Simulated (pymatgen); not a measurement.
# Ca₂Ru₂O₇ seen with X-rays and with neutrons

Ca₂Ru₂O₇ (space group Fd3̄m, No. 227), a = 10.238 Å (computed by DFT). The two patterns below are simulations from the same structure, for Cu Kα radiation (1.5418 Å) and neutrons of 1.594 Å (without magnetic scattering). The axis d doesn’t depend on the wavelength, so lines of the same planes stand at the same place.

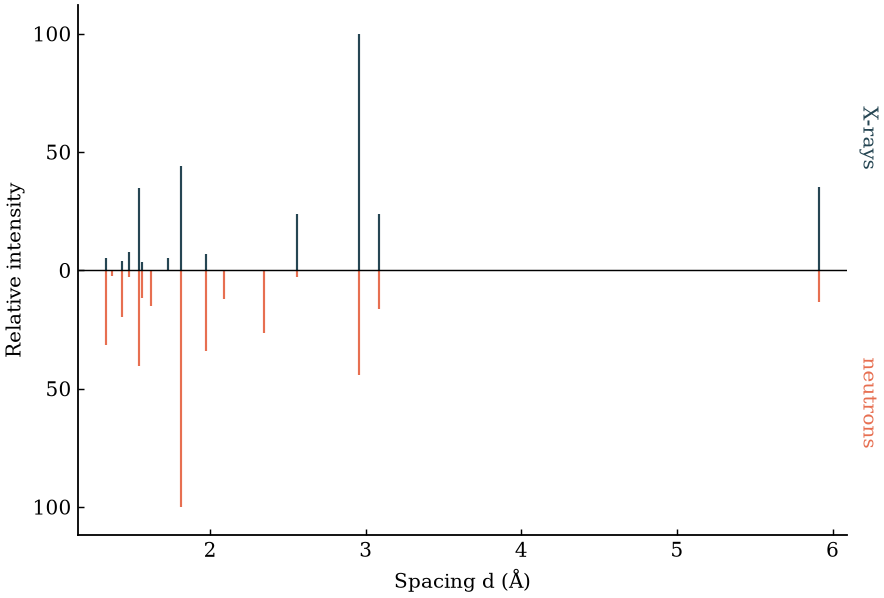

In the range that both cover, (222) (d = 2.955 Å) is the strongest line with X-rays and (440) (d = 1.810 Å) with neutrons. (440) goes from 44 % with X-rays to 100 % with neutrons. (222) goes from 100 % with X-rays to 44 % with neutrons. X-rays scatter from electrons, so Ru with 44 of them outweighs O with 8, and the atoms' scattering falls off towards small d. Neutrons scatter from nuclei, without such a fall-off, and with scattering lengths that have nothing to do with the number of electrons: 7.0 fm for Ru, 4.7 fm for Ca and 5.8 fm for O. The X-ray pattern was computed with B factors of 0.8 to 1.2 Å², the neutron pattern with the atoms at rest. Both patterns are scaled to their strongest line in the range shown; lines under about 1 % are missing.

Wall times of the underlying runs (pymatgen, Ca2Ru2O7), all on 1 thread of Arm Neoverse V2, shared host:

| run | wall time |
| --- | --- |
| X-ray powder pattern | 1.6 s |
| neutron powder pattern | 1.6 s |
